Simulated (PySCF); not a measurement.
# H₂O: electronic structure in real space, part 3 of 4

Aim: take H₂O and compute its lowest excited states, analyse its density (charges, bond critical points, surface potential), see where an electron leaves and enters, measure its response to a uniform field and localise its valence orbitals.

PySCF 2.14.0; Gaussian basis, gas phase. The steps go on from the part before.

## (6) Removing and adding an electron (PBE0/cc-pvdz)

The input, input.py:

```python
import numpy as np
from pyscf import gto, scf, dft
from pyscf.scf import atom_ks, atom_hf
from scipy.linalg import block_diag

def solve(mol, dm0=None, hcore=None):
    mf = (dft.UKS if mol.spin else dft.RKS)(mol, xc='pbe0')
    mf.grids.level = 3
    mf = mf.density_fit(auxbasis='def2-universal-jkfit')
    mf.conv_tol, mf.max_cycle = 1e-8, 80
    if hcore is not None:
        mf.get_hcore = lambda *args: hcore
    mf.kernel(dm0)
    if not mf.converged:
        mf = mf.newton().run(mf.mo_coeff, mf.mo_occ, max_cycle=30)
    assert mf.converged, 'SCF not converged'
    return mf

mol = gto.M(atom='''
O      0.00000     0.11381     0.00000
H      0.77220    -0.45522     0.00000
H     -0.77219    -0.45522     0.00000
''', basis='cc-pvdz', charge=0, spin=0, verbose=4)
mf = solve(mol)
out = dict(e0=mf.e_tot, dm0=mf.make_rdm1(), c=mf.mo_coeff, occ=mf.mo_occ, eps=mf.mo_energy)
for name, dq, spin in [('cation', 1, 1), ('anion', -1, 1)]:
    ion = mol.copy().set(charge=mol.charge + dq, spin=spin).build()
    mi = solve(ion)
    if spin and dq > 0 and mol.nao < 130:
        c, _, stable, _ = mi.stability(return_status=True)
        if not stable:
            mi = solve(ion, mi.make_rdm1(c, mi.mo_occ))
    print(name, 'vertical energy change / eV', (mi.e_tot - mf.e_tot) * 27.211386)
    out.update({'e_' + name: mi.e_tot, 'dm_' + name: mi.make_rdm1(), 's2_' + name: mi.spin_square()[0], 'eps_' + name: mi.mo_energy, 'occ_' + name: mi.mo_occ})
# spherically averaged free atoms, for the promolecule
atm = atom_ks.get_atm_nrks(mol, xc='pbe0')
pro = block_diag(*[(atm[a[0]][2] * atm[a[0]][3]) @ atm[a[0]][2].T for a in mol._atom])
np.savez('result.npz', pro=pro, **out)
```

Run with:

```bash
OMP_NUM_THREADS=1 python input.py
```

The log of the run:

```text
[ENV] PYSCF_TMPDIR <dir>
[ENV] PYSCF_MAX_MEMORY 1650
[INPUT] verbose = 4
[INPUT] num. atoms = 3
[INPUT] num. electrons = 10
[INPUT] charge = 0
[INPUT] spin (= nelec alpha-beta = 2S) = 0
[INPUT] symmetry False subgroup None
[INPUT] Mole.unit = angstrom
[INPUT] Symbol           X                Y                Z      unit          X                Y                Z       unit  Magmom
[INPUT]  1 O      0.000000000000   0.113810000000   0.000000000000 AA    0.000000000000   0.215069730237   0.000000000000 Bohr   0.0
[INPUT]  2 H      0.772200000000  -0.455220000000   0.000000000000 AA    1.459246513389  -0.860241126425   0.000000000000 Bohr   0.0
[INPUT]  3 H     -0.772190000000  -0.455220000000   0.000000000000 AA   -1.459227616128  -0.860241126425   0.000000000000 Bohr   0.0

nuclear repulsion = 9.16954587880784
number of shells = 11
number of NR pGTOs = 40
number of NR cGTOs = 24
basis = cc-pvdz
ecp = {}

******** <class 'pyscf.df.df_jk.DFRKS'> ********
method = DFRKS
initial guess = minao
damping factor = 0
level_shift factor = 0
DIIS = <class 'pyscf.scf.diis.CDIIS'>
diis_start_cycle = 1
diis_space = 8
diis_damp = 0
SCF conv_tol = 1e-08
SCF conv_tol_grad = None
SCF max_cycles = 80
direct_scf = False
XC library pyscf.dft.libxc version 7.0.0
    S. Lehtola, C. Steigemann, M. J.T. Oliveira, and M. A.L. Marques.,  SoftwareX 7, 1–5 (2018)
XC functionals = pbe0
    C. Adamo and V. Barone.,  J. Chem. Phys. 110, 6158 (1999)
    M. Ernzerhof and G. E. Scuseria.,  J. Chem. Phys. 110, 5029 (1999)
radial grids:
    Treutler-Ahlrichs [JCP 102, 346 (1995); DOI:10.1063/1.469408] (M4) radial grids

becke partition: Becke, JCP 88, 2547 (1988); DOI:10.1063/1.454033
pruning grids: <function nwchem_prune at 0x7dcff9793740>
grids dens level: 3
symmetrized grids: False
atomic radii adjust function: <function treutler_atomic_radii_adjust at 0x7dcff9793ce0>
small_rho_cutoff = 0
Set gradient conv threshold to 0.0001
Initial guess from minao.
tot grids = 33704
******** <class 'pyscf.df.df.DF'> ********
auxbasis = def2-universal-jkfit
init E= -76.2672627957074
[... the frontier-level lines of each cycle are left out ...]
cycle= 1 E= -76.258562351103  delta_E= 0.0087  |g|= 0.662  |ddm|= 1.36
cycle= 2 E= -76.2128786074991  delta_E= 0.0457  |g|= 0.833  |ddm|= 0.842
cycle= 3 E= -76.338398118662  delta_E= -0.126  |g|= 0.0215  |ddm|= 0.483
cycle= 4 E= -76.3384789200864  delta_E= -8.08e-05  |g|= 0.00275  |ddm|= 0.0111
cycle= 5 E= -76.3384801809121  delta_E= -1.26e-06  |g|= 0.000361  |ddm|= 0.00158
cycle= 6 E= -76.3384802055222  delta_E= -2.46e-08  |g|= 7.32e-06  |ddm|= 0.000225
cycle= 7 E= -76.3384802055493  delta_E= -2.7e-11  |g|= 9.85e-07  |ddm|= 1.25e-05
Extra cycle  E= -76.3384802055495  delta_E= -2.27e-13  |g|= 4.98e-07  |ddm|= 1.34e-06
converged SCF energy = -76.3384802055495

******** <class 'pyscf.df.df_jk.DFUKS'> ********
method = DFUKS
initial guess = minao
damping factor = 0
level_shift factor = 0
DIIS = <class 'pyscf.scf.diis.CDIIS'>
diis_start_cycle = 1
diis_space = 8
diis_damp = 0
SCF conv_tol = 1e-08
SCF conv_tol_grad = None
SCF max_cycles = 80
direct_scf = False
number electrons alpha = 5  beta = 4
XC library pyscf.dft.libxc version 7.0.0
    S. Lehtola, C. Steigemann, M. J.T. Oliveira, and M. A.L. Marques.,  SoftwareX 7, 1–5 (2018)
XC functionals = pbe0
    C. Adamo and V. Barone.,  J. Chem. Phys. 110, 6158 (1999)
    M. Ernzerhof and G. E. Scuseria.,  J. Chem. Phys. 110, 5029 (1999)
radial grids:
    Treutler-Ahlrichs [JCP 102, 346 (1995); DOI:10.1063/1.469408] (M4) radial grids

becke partition: Becke, JCP 88, 2547 (1988); DOI:10.1063/1.454033
pruning grids: <function nwchem_prune at 0x7dcff9793740>
grids dens level: 3
symmetrized grids: False
atomic radii adjust function: <function treutler_atomic_radii_adjust at 0x7dcff9793ce0>
small_rho_cutoff = 0
Set gradient conv threshold to 0.0001
tot grids = 33704
******** <class 'pyscf.df.df.DF'> ********
auxbasis = def2-universal-jkfit
init E= -76.2672627957074


cycle= 1 E= -75.8749252971491  delta_E= 0.392  |g|= 0.182  |ddm|= 1.04
cycle= 2 E= -75.8889789297977  delta_E= -0.0141  |g|= 0.0739  |ddm|= 0.189
cycle= 3 E= -75.8905774958711  delta_E= -0.0016  |g|= 0.0303  |ddm|= 0.0531
cycle= 4 E= -75.8909188988587  delta_E= -0.000341  |g|= 0.00621  |ddm|= 0.0206
cycle= 5 E= -75.890937133307  delta_E= -1.82e-05  |g|= 0.000976  |ddm|= 0.00445
cycle= 6 E= -75.8909382542848  delta_E= -1.12e-06  |g|= 0.000155  |ddm|= 0.00155
cycle= 7 E= -75.8909382877055  delta_E= -3.34e-08  |g|= 1.37e-05  |ddm|= 0.000307
cycle= 8 E= -75.8909382879082  delta_E= -2.03e-10  |g|= 1.14e-06  |ddm|= 2.52e-05
Extra cycle  E= -75.890938287909  delta_E= -8.38e-13  |g|= 5.96e-07  |ddm|= 1.46e-06
converged SCF energy = -75.890938287909  <S^2> = 0.75248797  2S+1 = 2.0024864
uhf_internal: lowest eigs of H = [0.1548745  0.4699272  0.91312653]
<class 'pyscf.df.df_jk.DFUKS'> wavefunction is stable in the internal stability analysis
cation vertical energy change / eV 12.17823587209527

******** <class 'pyscf.df.df_jk.DFUKS'> ********
method = DFUKS
initial guess = minao
damping factor = 0
level_shift factor = 0
DIIS = <class 'pyscf.scf.diis.CDIIS'>
diis_start_cycle = 1
diis_space = 8
diis_damp = 0
SCF conv_tol = 1e-08
SCF conv_tol_grad = None
SCF max_cycles = 80
direct_scf = False
number electrons alpha = 6  beta = 5
XC library pyscf.dft.libxc version 7.0.0
    S. Lehtola, C. Steigemann, M. J.T. Oliveira, and M. A.L. Marques.,  SoftwareX 7, 1–5 (2018)
XC functionals = pbe0
    C. Adamo and V. Barone.,  J. Chem. Phys. 110, 6158 (1999)
    M. Ernzerhof and G. E. Scuseria.,  J. Chem. Phys. 110, 5029 (1999)
radial grids:
    Treutler-Ahlrichs [JCP 102, 346 (1995); DOI:10.1063/1.469408] (M4) radial grids

becke partition: Becke, JCP 88, 2547 (1988); DOI:10.1063/1.454033
pruning grids: <function nwchem_prune at 0x7dcff9793740>
grids dens level: 3
symmetrized grids: False
atomic radii adjust function: <function treutler_atomic_radii_adjust at 0x7dcff9793ce0>
small_rho_cutoff = 0
Set gradient conv threshold to 0.0001
tot grids = 33704
******** <class 'pyscf.df.df.DF'> ********
auxbasis = def2-universal-jkfit
init E= -76.2672627957074


cycle= 1 E= -76.0640928847543  delta_E= 0.203  |g|= 0.567  |ddm|= 2.05
cycle= 2 E= -75.9797467358401  delta_E= 0.0843  |g|= 0.75  |ddm|= 1.21
cycle= 3 E= -76.1873896567275  delta_E= -0.208  |g|= 0.00667  |ddm|= 0.584
cycle= 4 E= -76.1874434107128  delta_E= -5.38e-05  |g|= 0.00159  |ddm|= 0.0315
cycle= 5 E= -76.1874451069225  delta_E= -1.7e-06  |g|= 0.000258  |ddm|= 0.00337
cycle= 6 E= -76.1874451622268  delta_E= -5.53e-08  |g|= 7.57e-05  |ddm|= 0.000613
cycle= 7 E= -76.1874451675736  delta_E= -5.35e-09  |g|= 1.9e-05  |ddm|= 0.000113
Extra cycle  E= -76.1874451679633  delta_E= -3.9e-10  |g|= 8.96e-06  |ddm|= 2.89e-05
converged SCF energy = -76.1874451679633  <S^2> = 0.7513807  2S+1 = 2.0013802
anion vertical energy change / eV 4.109872707282916
Spherically averaged atomic KS for {'H', 'O'}

******** <class 'pyscf.scf.atom_ks.AtomSphAverageRKS'> ********
method = AtomSphAverageRKS
initial guess = vsap
damping factor = 0
level_shift factor = 0
diis_start_cycle = 1
diis_space = 12
SCF conv_tol = 1e-09
SCF conv_tol_grad = None
SCF max_cycles = 50
direct_scf = True
direct_scf_tol = 1e-13
XC library pyscf.dft.libxc version 7.0.0
    S. Lehtola, C. Steigemann, M. J.T. Oliveira, and M. A.L. Marques.,  SoftwareX 7, 1–5 (2018)
XC functionals = pbe0
    C. Adamo and V. Barone.,  J. Chem. Phys. 110, 6158 (1999)
    M. Ernzerhof and G. E. Scuseria.,  J. Chem. Phys. 110, 5029 (1999)
radial grids:
    Treutler-Ahlrichs [JCP 102, 346 (1995); DOI:10.1063/1.469408] (M4) radial grids

becke partition: Becke, JCP 88, 2547 (1988); DOI:10.1063/1.454033
pruning grids: <function nwchem_prune at 0x7dcff9793740>
grids dens level: 3
symmetrized grids: False
atomic radii adjust function: <function treutler_atomic_radii_adjust at 0x7dcff9793ce0>
User specified grid scheme (100, 434)
small_rho_cutoff = 0
Set gradient conv threshold to 3.16228e-05
tot grids = 24752
init E= -65.6421078577694
cycle= 1 E= -65.6430287626711  delta_E= -0.000921  |g|=    0  |ddm|= 0.0563
cycle= 2 E= -65.6430316354709  delta_E= -2.87e-06  |g|=    0  |ddm|= 0.00363
cycle= 3 E= -65.643031683344  delta_E= -4.79e-08  |g|=    0  |ddm|= 0.0008
cycle= 4 E= -65.6430317241501  delta_E= -4.08e-08  |g|=    0  |ddm|= 0.000379
cycle= 5 E= -65.6430317257415  delta_E= -1.59e-09  |g|=    0  |ddm|= 0.000151
cycle= 6 E= -65.6430317278017  delta_E= -2.06e-09  |g|=    0  |ddm|= 5.59e-05
cycle= 7 E= -65.6430317278352  delta_E= -3.35e-11  |g|=    0  |ddm|= 6.13e-06
Extra cycle  E= -65.6430317278364  delta_E= -1.24e-12  |g|=    0  |ddm|= 4.02e-06
Atomic HF for atom  O  converged. SCF energy = -65.6430317278364

******** <class 'pyscf.scf.atom_ks.AtomSphAverageRKS'> ********
method = AtomSphAverageRKS
initial guess = vsap
damping factor = 0
level_shift factor = 0
diis_start_cycle = 1
diis_space = 12
SCF conv_tol = 1e-09
SCF conv_tol_grad = None
SCF max_cycles = 50
direct_scf = True
direct_scf_tol = 1e-13
XC library pyscf.dft.libxc version 7.0.0
    S. Lehtola, C. Steigemann, M. J.T. Oliveira, and M. A.L. Marques.,  SoftwareX 7, 1–5 (2018)
XC functionals = pbe0
    C. Adamo and V. Barone.,  J. Chem. Phys. 110, 6158 (1999)
    M. Ernzerhof and G. E. Scuseria.,  J. Chem. Phys. 110, 5029 (1999)
radial grids:
    Treutler-Ahlrichs [JCP 102, 346 (1995); DOI:10.1063/1.469408] (M4) radial grids

becke partition: Becke, JCP 88, 2547 (1988); DOI:10.1063/1.454033
pruning grids: <function nwchem_prune at 0x7dcff9793740>
grids dens level: 3
symmetrized grids: False
atomic radii adjust function: <function treutler_atomic_radii_adjust at 0x7dcff9793ce0>
User specified grid scheme (100, 434)
small_rho_cutoff = 0
Set gradient conv threshold to 3.16228e-05
tot grids = 26240
init E= 8.74282165853532
cycle= 1 E= 8.73543626166359  delta_E= -0.00739  |g|=    0  |ddm|= 0.207
cycle= 2 E= 8.73542186346537  delta_E= -1.44e-05  |g|=    0  |ddm|= 0.00911
cycle= 3 E= 8.73542180827065  delta_E= -5.52e-08  |g|=    0  |ddm|= 0.000564
cycle= 4 E= 8.73542180806383  delta_E= -2.07e-10  |g|=    0  |ddm|= 3.45e-05
Extra cycle  E= 8.73542180806305  delta_E= -7.76e-13  |g|=    0  |ddm|= 2.11e-06
Atomic HF for atom  H  converged. SCF energy = 8.73542180806305
```

Wall time 6.6 s (1 thread of Intel Xeon Platinum 8259CL at 2.50GHz (Skylake/Cascade Lake), shared host); peak memory 0.19 GiB.

## (7) What the saved matrices give

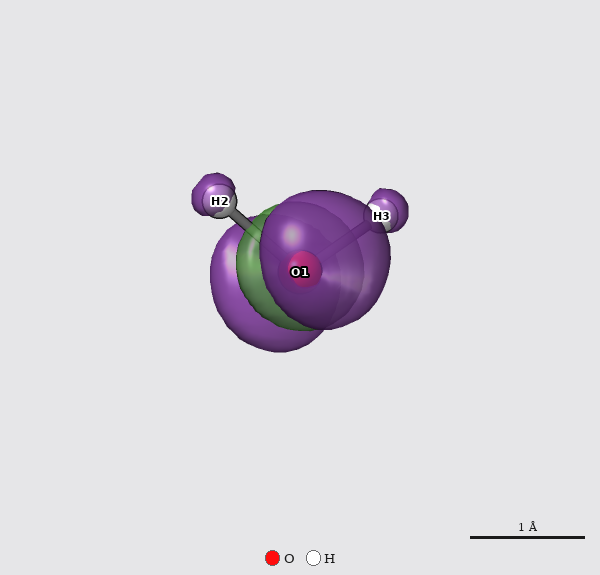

Fukui function f⁻ = ρ(N) − ρ(N−1) at fixed geometry, surfaces at ±0.15 e/Å³ (purple positive, green negative).

Which sites does the map favour for electrophilic attack?

f⁻ (Hirshfeld-condensed), largest first: O1 (0.66) and H2 and H3 (0.17 each); the vertical ionisation energy is 12.18 eV. Orbital relaxation makes it negative in places (0.16 e in all).

```json
{"atom": "O1", "f⁻": "+0.66", "charge": "−0.33"}
{"atom": "H2", "f⁻": "+0.17", "charge": "+0.17"}
{"atom": "H3", "f⁻": "+0.17", "charge": "+0.17"}
```

(Continued in part 4 of 4.)
